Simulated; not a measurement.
## Run report: Ti₄Zn₃O₃, geometry relaxation (part 1 of 5)

Ti₄Zn₃O₃ (interface cell, 40 atoms in the cell), computed with DFT PBE, scalar-relativistic, plane waves, PAW, no spin polarisation.

The structure derives from an entry of the Crystallography Open Database. It belongs to a series of runs on one base structure; here: film shifted by (0, 0) in the plane.

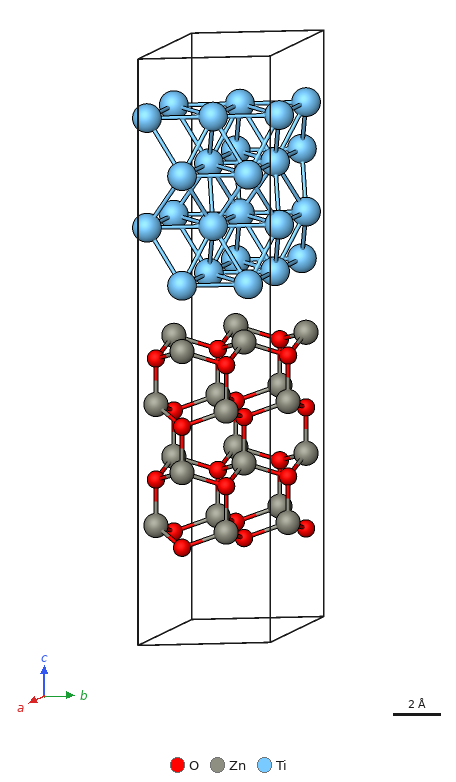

**Figure 1.** The input geometry (ball-and-stick view of the cell of the calculation, with the vacuum cut short, seen slightly off an axis).

The input:
```yaml
crystal:
  lattice:
    - [5.680217882, 0.0, 0.0]
    - [-2.840108941, 4.9192129848, 0.0]
    - [0.0, 0.0, 33.6469655413]
  atoms:
    - { symbol: O, position: [0.6666666667, 0.6666666667, 0.2229027159] }
    - { symbol: O, position: [0.3333333333, 0.0, 0.2229027159] }
    - { symbol: O, position: [0.0, 0.3333333333, 0.2229027159] }
    - { symbol: Zn, position: [0.3333333333, 0.3333333333, 0.2419227944] }
    - { symbol: Zn, position: [0.0, 0.6666666667, 0.2419227944] }
    - { symbol: Zn, position: [0.6666666667, 0.0, 0.2419227944] }
    - { symbol: O, position: [0.3333333333, 0.3333333333, 0.3015595929] }
    - { symbol: O, position: [0.0, 0.6666666667, 0.3015595929] }
    - { symbol: O, position: [0.6666666667, 0.0, 0.3015595929] }
    - { symbol: Zn, position: [0.6666666667, 0.6666666667, 0.3205796714] }
    - { symbol: Zn, position: [0.3333333333, 0.0, 0.3205796714] }
    - { symbol: Zn, position: [0.0, 0.3333333333, 0.3205796714] }
    - { symbol: O, position: [0.6666666667, 0.6666666667, 0.3802164699] }
    - { symbol: O, position: [0.3333333333, 0.0, 0.3802164699] }
    - { symbol: O, position: [0.0, 0.3333333333, 0.3802164699] }
    - { symbol: Zn, position: [0.3333333333, 0.3333333333, 0.3992365484] }
    - { symbol: Zn, position: [0.0, 0.6666666667, 0.3992365484] }
    - { symbol: Zn, position: [0.6666666667, 0.0, 0.3992365484] }
    - { symbol: O, position: [0.3333333333, 0.3333333333, 0.4588733469] }
    - { symbol: O, position: [0.0, 0.6666666667, 0.4588733469] }
    - { symbol: O, position: [0.6666666667, 0.0, 0.4588733469] }
    - { symbol: Zn, position: [0.6666666667, 0.6666666667, 0.4778934255] }
    - { symbol: Zn, position: [0.3333333333, 0.0, 0.4778934255] }
    - { symbol: Zn, position: [0.0, 0.3333333333, 0.4778934255] }
    - { symbol: Ti, position: [0.0, 0.3333333333, 0.5634880683] }
    - { symbol: Ti, position: [0.5, 0.3333333333, 0.5634880683] }
    - { symbol: Ti, position: [0.0, 0.8333333333, 0.5634880683] }
    - { symbol: Ti, position: [0.5, 0.8333333333, 0.5634880683] }
    - { symbol: Ti, position: [0.3333333333, 0.5, 0.6346911403] }
    - { symbol: Ti, position: [0.8333333333, 0.5, 0.6346911403] }
    - { symbol: Ti, position: [0.3333333333, 0.0, 0.6346911403] }
    - { symbol: Ti, position: [0.8333333333, 0.0, 0.6346911403] }
    - { symbol: Ti, position: [0.0, 0.3333333333, 0.7058942122] }
    - { symbol: Ti, position: [0.5, 0.3333333333, 0.7058942122] }
    - { symbol: Ti, position: [0.0, 0.8333333333, 0.7058942122] }
    - { symbol: Ti, position: [0.5, 0.8333333333, 0.7058942122] }
    - { symbol: Ti, position: [0.3333333333, 0.5, 0.7770972841] }
    - { symbol: Ti, position: [0.8333333333, 0.5, 0.7770972841] }
    - { symbol: Ti, position: [0.3333333333, 0.0, 0.7770972841] }
    - { symbol: Ti, position: [0.8333333333, 0.0, 0.7770972841] }
basis:
  ecutwfc: 420
kpoints:
  mp_grid: { grid: [6, 6, 1] }
hamiltonian:
  xc: pbe
scf:
  occupations: { method: gaussian, width: 0.1 }
output:
  forces: true
  eigenvalues: true
  populations: true
  write_density: true
  write_potential: true
  elf: true
  volumetric_format: npy
relax:
  adjacent_minimum: "off"
  f_tol: 0.03
  max_steps: 70
efield:
  axis: 3
  dipole_correction: true
  ramp_width: 0.04
```

Launch command:
```bash
dft run input.yaml --threads 8 --pin off --max-ram 20480MiB --backend cpu --events-out ev --progress --plain --runs-dir out
```

Log:
```
Engine: dft, x86_64-unknown-linux-gnu
Pseudopotentials: kind: paw
Pseudopotential: O, paw, valence charge 6, recommended cutoff 420 eV (normal), O.paw
Pseudopotential: Zn, paw, valence charge 12, recommended cutoff 420 eV (normal), Zn.paw
Pseudopotential: Ti, paw, valence charge 12, recommended cutoff 420 eV (normal), Ti.paw
Functional definition: PBE
  parameter kappa = 0.804
  parameter beta = 0.06672455060314922
  exchange = pbe_x(kappa = kappa, mu = beta*pi^2/3)
  correlation = pbe_c(beta = beta)
Crystal: 40 atoms, lattice volume = 940.170 Å³
Basis set: ecut = 420 eV, 18461 PW (Γ), exchange–correlation on 80×80×450 points (8 copies of the dense FFT grid, shifted against one another)
Bands: 245, of which v1, the nominal top of the filled ones, is band 204 counted from 1 (203 counted from 0)
Symmetry: 3 space group operations
Space group: P3 (ITA 143), of the structure as read, at distance tolerance 9.8e-5 Å
k-points: 8 of 36 (time reversal used)
Non-local potential: O, projectors of the file, l = 0: 2, l = 1: 2, l = 2: 1
Non-local potential: Zn, projectors of the file, l = 0: 2, l = 1: 2, l = 2: 3, l = 3: 1
Non-local potential: Ti, projectors of the file, l = 0: 3, l = 1: 2, l = 2: 3, l = 3: 1
PAW form: soft (Blöchl's): semilocal exchange-correlation on the pseudo side does not see the compensation charge
PAW one-centre angular grid: O, 110 points (default); XC on 64 Gauss nodes
PAW one-centre angular grid: Zn, 590 points (default); XC on 64 Gauss nodes
PAW one-centre angular grid: Ti, 590 points (default); XC on 64 Gauss nodes
Initial density: superposition of atomic densities (neutral atoms: chi_scale 0, normalization atom), corrected by the library's trained network
Initial wavefunctions: pseudopotential atomic-orbital guess
Functional: x = pbe(κ = 0.804, μ = 0.2195149727645171), c = pbe(β = 0.06672455060314922)
SCF iter   1: F=—  HF=-86626.181589 eV  |F-HF|=—  |Δ(HF+E_count)|=         —  Δρ=1.39e-2  dr2=2.64e1  ethr=1.77e-3  p=0.496 e·Å  D=9.54e-2 V/Å  ΔV_dip=-3.21 eV  dr2_dipole=2.39e1  V_vac-E_F(+/−)=4.35/7.55 eV  ⟨swp⟩=8.4  Hψ=8873  notcnv=0
efield: sawtooth ramp at fractional position 0.9800 (placed from the atoms, in the widest stretch of the axis that holds none; the zero of the levels goes with the place), width 0.0400; the density the first Hamiltonian is built on has a dipole p = 0.496 e·Å; the dipole correction subtracts the counter field D = 9.54e-2 V/Å, which shifts the + side's vacuum level by -3.21 eV against the − side's; the planar-averaged density in the ramp window peaks in size at 1.3e-4 e/Å³
preconditioner: auto → LDOS  [metal: Δε(μ)=0.010 eV  Ē_g=6.326 eV  σ=0.100 eV  W_gap=0.05  n_scr=204 (ndim 8)  ℏωp=20.3 eV  f_vac=0.358  D(μ)=30.64/eV (n_scr^D=230)  β→1.0]
SCF iter   2: F=—  HF=-86626.627387 eV  |F-HF|=—  |Δ(HF+E_count)|=   4.46e-1  Δρ=4.15e-2  dr2=3.68e2  ethr=1.77e-3  p=0.623 e·Å  D=1.20e-1 V/Å  ΔV_dip=-4.03 eV  dr2_dipole=4.07e2  V_vac-E_F(+/−)=4.32/8.36 eV  ⟨swp⟩=1.9  Hψ=2385  notcnv=0  defer=54  recentre
SCF iter   3: F=—  HF=-86625.962999 eV  |F-HF|=—  |Δ(HF+E_count)|=   6.64e-1  Δρ=1.01e-2  dr2=1.50e1  ethr=1.77e-3  p=0.505 e·Å  D=9.72e-2 V/Å  ΔV_dip=-3.27 eV  dr2_dipole=1.48e1  V_vac-E_F(+/−)=4.40/7.67 eV  ⟨swp⟩=2.0  Hψ=2717  notcnv=0  defer=69
SCF iter   4: F=—  HF=-86625.820026 eV  |F-HF|=—  |Δ(HF+E_count)|=   1.43e-1  Δρ=4.97e-3  dr2=2.11e0  ethr=1.77e-3  p=0.543 e·Å  D=1.04e-1 V/Å  ΔV_dip=-3.52 eV  dr2_dipole=2.11e0  V_vac-E_F(+/−)=4.47/7.99 eV  ⟨swp⟩=1.0  Hψ=2137  notcnv=0  defer=1
SCF iter   5: F=—  HF=-86625.770416 eV  |F-HF|=—  |Δ(HF+E_count)|=   4.96e-2  Δρ=3.37e-3  dr2=1.13e0  ethr=5.18e-4  p=0.547 e·Å  D=1.05e-1 V/Å  ΔV_dip=-3.54 eV  dr2_dipole=1.18e0  V_vac-E_F(+/−)=4.48/8.02 eV  ⟨swp⟩=1.1  Hψ=1892  notcnv=0  defer=27
SCF iter   6: F=—  HF=-86625.754566 eV  |F-HF|=—  |Δ(HF+E_count)|=   1.58e-2  Δρ=2.21e-3  dr2=7.75e-1  ethr=2.77e-4  p=0.562 e·Å  D=1.08e-1 V/Å  ΔV_dip=-3.64 eV  dr2_dipole=8.36e-1  V_vac-E_F(+/−)=4.48/8.11 eV  ⟨swp⟩=1.8  Hψ=1810  notcnv=0  defer=27
SCF iter   7: F=—  HF=-86625.752506 eV  |F-HF|=—  |Δ(HF+E_count)|=   2.06e-3  Δρ=1.58e-3  dr2=4.06e-1  ethr=1.90e-4  p=0.561 e·Å  D=1.08e-1 V/Å  ΔV_dip=-3.63 eV  dr2_dipole=4.29e-1  V_vac-E_F(+/−)=4.48/8.11 eV  ⟨swp⟩=1.1  Hψ=2257  notcnv=0  defer=46
SCF iter   8: F=—  HF=-86625.748694 eV  |F-HF|=—  |Δ(HF+E_count)|=   3.81e-3  Δρ=2.54e-4  dr2=7.27e-3  ethr=9.94e-5  p=0.559 e·Å  D=1.08e-1 V/Å  ΔV_dip=-3.62 eV  dr2_dipole=7.78e-3  V_vac-E_F(+/−)=4.48/8.11 eV  ⟨swp⟩=1.2  Hψ=1790  notcnv=0  defer=46
SCF iter   9: F=—  HF=-86625.748772 eV  |F-HF|=—  |Δ(HF+E_count)|=   7.77e-5  Δρ=8.95e-5  dr2=3.76e-4  ethr=1.78e-6  p=0.559 e·Å  D=1.08e-1 V/Å  ΔV_dip=-3.62 eV  dr2_dipole=1.94e-4  V_vac-E_F(+/−)=4.48/8.11 eV  ⟨swp⟩=2.1  Hψ=2768  notcnv=0  defer=46
SCF iter  10: F=—  HF=-86625.748769 eV  |F-HF|=—  |Δ(HF+E_count)|=   2.48e-6  Δρ=4.02e-5  dr2=3.13e-5  ethr=9.23e-8  p=0.559 e·Å  D=1.08e-1 V/Å  ΔV_dip=-3.62 eV  dr2_dipole=1.51e-5  V_vac-E_F(+/−)=4.49/8.10 eV  ⟨swp⟩=2.0  Hψ=2579  notcnv=0  defer=46
SCF iter  11: F=—  HF=-86625.748770 eV  |F-HF|=—  |Δ(HF+E_count)|=   1.27e-6  Δρ=5.35e-5  dr2=5.29e-4  ethr=5.51e-9  p=0.559 e·Å  D=1.08e-1 V/Å  ΔV_dip=-3.62 eV  dr2_dipole=5.44e-4  V_vac-E_F(+/−)=4.49/8.10 eV  ⟨swp⟩=22.2  Hψ=23427  notcnv=0
SCF iter  12: F=—  HF=-86625.748767 eV  |F-HF|=—  |Δ(HF+E_count)|=   3.33e-6  Δρ=2.74e-5  dr2=1.43e-4  ethr=7.67e-9  p=0.559 e·Å  D=1.08e-1 V/Å  ΔV_dip=-3.62 eV  dr2_dipole=1.55e-4  V_vac-E_F(+/−)=4.49/8.10 eV  ⟨swp⟩=2.0  Hψ=2194  notcnv=0
SCF iter  13: F=-86625.748749 eV  HF=-86625.748767 eV  |F-HF|=1.80e-5  |Δ(HF+E_count)|=   1.27e-7  Δρ=8.90e-6  dr2=9.02e-6  ethr=5.51e-9  p=0.559 e·Å  D=1.08e-1 V/Å  ΔV_dip=-3.62 eV  dr2_dipole=9.53e-6  V_vac-E_F(+/−)=4.49/8.10 eV  ⟨swp⟩=11.5  Hψ=16893  notcnv=0
SCF 1 converged in 13 iterations: F = -86625.748749 eV  dr2 = 9.02e-6
  greatest PAW one-centre occupation: 0.999 electrons in one spin orbital (limit 2), on the Ti atom at site 30 (counted from 0), in its partial waves of l = 0
relax step   1: F+E_penalty+E_count = -86625.74874889 eV  Δ(F+E_penalty+E_count) = +0.000e0 eV  max|allowed force component| = 1.418e0 eV/Å  Δτ_max = 0.0000 Å  (13 SCF iters, dr2 threshold 2.25e-5 eV, accepted)
Initial density: handed on by an earlier stage of this run
Initial wavefunctions: those handed on with the density
SCF iter   1: F=—  HF=-86627.295705 eV  |F-HF|=—  |Δ(HF+E_count)|=         —  Δρ=1.89e-2  dr2=5.08e1  ethr=3.10e-3  p=0.559 e·Å  D=1.08e-1 V/Å  ΔV_dip=-3.62 eV  dr2_dipole=3.82e1  V_vac-E_F(+/−)=4.52/8.14 eV  ⟨swp⟩=5.0  Hψ=5080  notcnv=0  defer=45
efield: sawtooth ramp at fractional position 0.9800 (handed on by an earlier solve), width 0.0400; the density the first Hamiltonian is built on has a dipole p = 0.559 e·Å; the dipole correction subtracts the counter field D = 1.08e-1 V/Å, which shifts the + side's vacuum level by -3.62 eV against the − side's; the planar-averaged density in the ramp window peaks in size at 9.9e-6 e/Å³
preconditioner: auto → LDOS  [metal: Δε(μ)=0.035 eV  Ē_g=6.098 eV  σ=0.100 eV  W_gap=0.19  n_scr=204 (ndim 8)  ℏωp=20.3 eV  f_vac=0.367  D(μ)=31.56/eV (n_scr^D=230)  β→1.0]
SCF iter   2: F=—  HF=-86626.819591 eV  |F-HF|=—  |Δ(HF+E_count)|=   4.76e-1  Δρ=1.01e-2  dr2=7.69e0  ethr=3.10e-3  p=0.524 e·Å  D=1.01e-1 V/Å  ΔV_dip=-3.40 eV  dr2_dipole=7.04e0  V_vac-E_F(+/−)=4.24/7.63 eV  ⟨swp⟩=2.0  Hψ=2806  notcnv=0  defer=201
SCF iter   3: F=—  HF=-86626.553209 eV  |F-HF|=—  |Δ(HF+E_count)|=   2.66e-1  Δρ=3.17e-3  dr2=4.84e-1  ethr=1.89e-3  p=0.509 e·Å  D=9.79e-2 V/Å  ΔV_dip=-3.29 eV  dr2_dipole=1.46e-1  V_vac-E_F(+/−)=4.49/7.78 eV  ⟨swp⟩=2.0  Hψ=2336  notcnv=0  defer=201
SCF iter   4: F=—  HF=-86626.517132 eV  |F-HF|=—  |Δ(HF+E_count)|=   3.61e-2  Δρ=1.27e-3  dr2=5.27e-2  ethr=1.19e-4  p=0.508 e·Å  D=9.77e-2 V/Å  ΔV_dip=-3.29 eV  dr2_dipole=5.07e-4  V_vac-E_F(+/−)=4.46/7.75 eV  ⟨swp⟩=2.0  Hψ=3303  notcnv=0  defer=198
SCF iter   5: F=—  HF=-86626.516561 eV  |F-HF|=—  |Δ(HF+E_count)|=   5.70e-4  Δρ=7.86e-4  dr2=1.68e-2  ethr=1.29e-5  p=0.504 e·Å  D=9.70e-2 V/Å  ΔV_dip=-3.26 eV  dr2_dipole=8.39e-3  V_vac-E_F(+/−)=4.49/7.75 eV  ⟨swp⟩=2.0  Hψ=2711  notcnv=0  defer=198
SCF iter   6: F=—  HF=-86626.515493 eV  |F-HF|=—  |Δ(HF+E_count)|=   1.07e-3  Δρ=3.35e-4  dr2=3.16e-3  ethr=4.11e-6  p=0.501 e·Å  D=9.64e-2 V/Å  ΔV_dip=-3.24 eV  dr2_dipole=1.96e-3  V_vac-E_F(+/−)=4.51/7.75 eV  ⟨swp⟩=2.0  Hψ=2587  notcnv=0  defer=198
SCF iter   7: F=—  HF=-86626.515548 eV  |F-HF|=—  |Δ(HF+E_count)|=   5.49e-5  Δρ=2.02e-4  dr2=4.69e-4  ethr=7.74e-7  p=0.497 e·Å  D=9.57e-2 V/Å  ΔV_dip=-3.22 eV  dr2_dipole=3.42e-5  V_vac-E_F(+/−)=4.53/7.75 eV  ⟨swp⟩=2.0  Hψ=2825  notcnv=0  defer=198
SCF iter   8: F=—  HF=-86626.515572 eV  |F-HF|=—  |Δ(HF+E_count)|=   2.38e-5  Δρ=1.23e-4  dr2=2.08e-4  ethr=1.15e-7  p=0.495 e·Å  D=9.53e-2 V/Å  ΔV_dip=-3.21 eV  dr2_dipole=6.62e-5  V_vac-E_F(+/−)=4.55/7.75 eV  ⟨swp⟩=2.0  Hψ=2770  notcnv=0  defer=198
SCF iter   9: F=—  HF=-86626.515601 eV  |F-HF|=—  |Δ(HF+E_count)|=   2.91e-5  Δρ=9.22e-5  dr2=2.01e-4  ethr=5.10e-8  p=0.494 e·Å  D=9.52e-2 V/Å  ΔV_dip=-3.20 eV  dr2_dipole=1.20e-4  V_vac-E_F(+/−)=4.55/7.76 eV  ⟨swp⟩=2.0  Hψ=2841  notcnv=0  defer=198
SCF iter  10: F=-86626.515488 eV  HF=-86626.515592 eV  |F-HF|=1.04e-4  |Δ(HF+E_count)|=   9.10e-6  Δρ=5.85e-5  dr2=7.44e-5  ethr=2.45e-8  p=0.494 e·Å  D=9.51e-2 V/Å  ΔV_dip=-3.20 eV  dr2_dipole=4.27e-5  V_vac-E_F(+/−)=4.56/7.76 eV  ⟨swp⟩=21.4  Hψ=21641  notcnv=0
SCF iter  11: F=-86626.515583 eV  HF=-86626.515595 eV  |F-HF|=1.20e-5  |Δ(HF+E_count)|=   3.19e-6  Δρ=4.38e-5  dr2=1.71e-5  ethr=1.82e-8  p=0.494 e·Å  D=9.51e-2 V/Å  ΔV_dip=-3.20 eV  dr2_dipole=2.61e-8  V_vac-E_F(+/−)=4.56/7.76 eV  ⟨swp⟩=12.4  Hψ=19031  notcnv=0
SCF 2 converged in 11 iterations: F = -86626.515583 eV  dr2 = 1.71e-5
[... from here on the iterations of each SCF are left out, up to the last one ...]
relax step   2: F+E_penalty+E_count = -86626.51558320 eV  Δ(F+E_penalty+E_count) = -7.668e-1 eV  max|allowed force component| = 1.006e0 eV/Å  Δτ_max = 0.1919 Å  (11 SCF iters, dr2 threshold 1.00e-4 eV, accepted)
[... from here on the SCF iterations and repeated set-up lines of each step are left out, up to the last step ...]
SCF 3 converged in 10 iterations: F = -86626.956576 eV  dr2 = 3.12e-5
relax step   3: F+E_penalty+E_count = -86626.95657562 eV  Δ(F+E_penalty+E_count) = -4.410e-1 eV  max|allowed force component| = 3.732e-1 eV/Å  Δτ_max = 0.1928 Å  (10 SCF iters, dr2 threshold 6.33e-5 eV, accepted)
SCF 4 converged in 9 iterations: F = -86627.083556 eV  dr2 = 5.56e-6
relax step   4: F+E_penalty+E_count = -86627.08355602 eV  Δ(F+E_penalty+E_count) = -1.270e-1 eV  max|allowed force component| = 2.253e-1 eV/Å  Δτ_max = 0.1346 Å  (9 SCF iters, dr2 threshold 1.92e-5 eV, accepted)
SCF 5 converged in 9 iterations: F = -86627.051508 eV  dr2 = 6.64e-6
relax step   5: F+E_penalty+E_count = -86627.05150816 eV  Δ(F+E_penalty+E_count) = +3.205e-2 eV  max|allowed force component| = 3.384e-1 eV/Å  Δτ_max = 0.2000 Å  (9 SCF iters, dr2 threshold 6.98e-6 eV, rejected (line search))
SCF 6 converged in 10 iterations: F = -86627.148577 eV  dr2 = 6.40e-8
relax step   6: F+E_penalty+E_count = -86627.14857651 eV  Δ(F+E_penalty+E_count) = -6.502e-2 eV  max|allowed force component| = 9.027e-2 eV/Å  Δτ_max = 0.0700 Å  (10 SCF iters, accepted)
SCF 7 converged in 7 iterations: F = -86627.151342 eV  dr2 = 1.60e-7
relax step   7: F+E_penalty+E_count = -86627.15134164 eV  Δ(F+E_penalty+E_count) = -2.765e-3 eV  max|allowed force component| = 4.511e-2 eV/Å  Δτ_max = 0.0207 Å  (7 SCF iters, dr2 threshold 1.31e-6 eV, accepted)
SCF iter   1: F=—  HF=-86627.153796 eV  |F-HF|=—  |Δ(HF+E_count)|=         —  Δρ=6.84e-4  dr2=5.39e-2  ethr=2.36e-5  p=0.346 e·Å  D=6.67e-2 V/Å  ΔV_dip=-2.24 eV  dr2_dipole=1.59e-2  V_vac-E_F(+/−)=4.49/6.73 eV  ⟨swp⟩=2.0  Hψ=3138  notcnv=0  defer=79
efield: sawtooth ramp at fractional position 0.9800 (handed on by an earlier solve), width 0.0400; the density the first Hamiltonian is built on has a dipole p = 0.346 e·Å; the dipole correction subtracts the counter field D = 6.67e-2 V/Å, which shifts the + side's vacuum level by -2.24 eV against the − side's; the planar-averaged density in the ramp window peaks in size at 9.0e-6 e/Å³
preconditioner: auto → LDOS  [metal: Δε(μ)=0.025 eV  Ē_g=6.050 eV  σ=0.100 eV  W_gap=0.14  n_scr=204 (ndim 8)  ℏωp=20.3 eV  f_vac=0.377  D(μ)=33.86/eV (n_scr^D=242)  β→1.0]
SCF iter   2: F=—  HF=-86627.153076 eV  |F-HF|=—  |Δ(HF+E_count)|=   7.20e-4  Δρ=2.96e-4  dr2=1.69e-3  ethr=1.32e-5  p=0.346 e·Å  D=6.66e-2 V/Å  ΔV_dip=-2.24 eV  dr2_dipole=7.49e-7  V_vac-E_F(+/−)=4.49/6.73 eV  ⟨swp⟩=1.0  Hψ=2256  notcnv=0  defer=81
SCF iter   3: F=—  HF=-86627.152967 eV  |F-HF|=—  |Δ(HF+E_count)|=   1.09e-4  Δρ=1.65e-4  dr2=7.83e-4  ethr=4.13e-7  p=0.346 e·Å  D=6.66e-2 V/Å  ΔV_dip=-2.24 eV  dr2_dipole=4.48e-5  V_vac-E_F(+/−)=4.49/6.73 eV  ⟨swp⟩=2.0  Hψ=3331  notcnv=0  defer=81
SCF iter   4: F=—  HF=-86627.152862 eV  |F-HF|=—  |Δ(HF+E_count)|=   1.05e-4  Δρ=4.73e-5  dr2=5.98e-5  ethr=1.92e-7  p=0.346 e·Å  D=6.66e-2 V/Å  ΔV_dip=-2.24 eV  dr2_dipole=1.17e-6  V_vac-E_F(+/−)=4.49/6.73 eV  ⟨swp⟩=2.0  Hψ=3083  notcnv=0  defer=81
SCF iter   5: F=—  HF=-86627.152596 eV  |F-HF|=—  |Δ(HF+E_count)|=   2.65e-4  Δρ=1.53e-5  dr2=5.38e-6  ethr=1.46e-8  p=0.346 e·Å  D=6.65e-2 V/Å  ΔV_dip=-2.24 eV  dr2_dipole=2.37e-9  V_vac-E_F(+/−)=4.49/6.73 eV  ⟨swp⟩=2.0  Hψ=2769  notcnv=0  defer=81
SCF iter   6: F=—  HF=-86627.152597 eV  |F-HF|=—  |Δ(HF+E_count)|=   2.77e-7  Δρ=9.04e-6  dr2=1.14e-6  ethr=1.32e-9  p=0.346 e·Å  D=6.65e-2 V/Å  ΔV_dip=-2.24 eV  dr2_dipole=1.84e-9  V_vac-E_F(+/−)=4.49/6.73 eV  ⟨swp⟩=2.0  Hψ=2807  notcnv=0  defer=81
SCF iter   7: F=—  HF=-86627.152597 eV  |F-HF|=—  |Δ(HF+E_count)|=   1.13e-7  Δρ=2.49e-6  dr2=1.29e-7  ethr=2.79e-10  p=0.345 e·Å  D=6.65e-2 V/Å  ΔV_dip=-2.24 eV  dr2_dipole=2.45e-9  V_vac-E_F(+/−)=4.49/6.73 eV  ⟨swp⟩=3.0  Hψ=3252  notcnv=0  defer=81
SCF iter   8: F=-86627.152597 eV  HF=-86627.152597 eV  |F-HF|=2.16e-8  |Δ(HF+E_count)|=   8.92e-8  Δρ=1.28e-6  dr2=2.42e-8  ethr=2.45e-11  p=0.345 e·Å  D=6.65e-2 V/Å  ΔV_dip=-2.24 eV  dr2_dipole=9.33e-12  V_vac-E_F(+/−)=4.49/6.73 eV  ⟨swp⟩=16.4  Hψ=16671  notcnv=0
SCF 8 converged in 8 iterations: F = -86627.152597 eV  dr2 = 2.42e-8
relax step   8: F+E_penalty+E_count = -86627.15259672 eV  Δ(F+E_penalty+E_count) = -1.255e-3 eV  max|allowed force component| = 2.066e-2 eV/Å  Δτ_max = 0.0100 Å  (8 SCF iters, accepted)
```

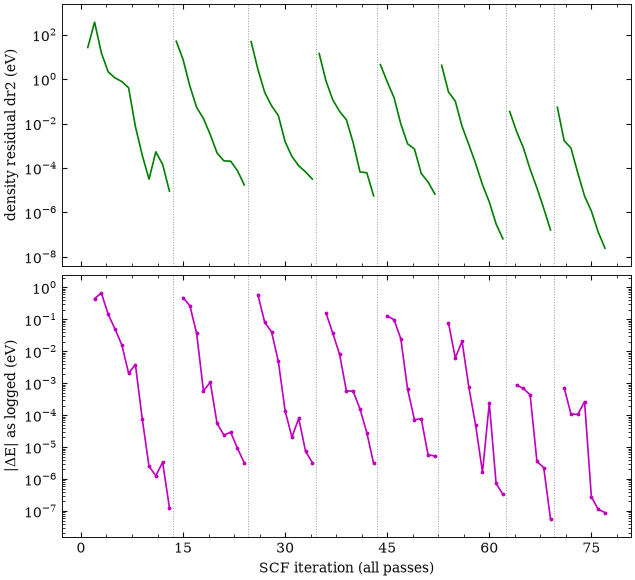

**Figure 2.** Convergence of the self-consistent field: density residual dr2 and size of the energy change against the SCF iteration. The dotted lines part the SCF passes of the relaxation: geometry steps, rejected trials and re-solves on a re-selected basis. The 8 passes take 7 to 13 iterations each, 77 in all.

Cost: the PBE relaxation behind this (40 atoms in its input) took 8 min (wall time) on 8 threads of Intel Xeon at 2.7 GHz, with a peak memory of 6.9 GiB. The host was shared with other jobs. The program was a development build.
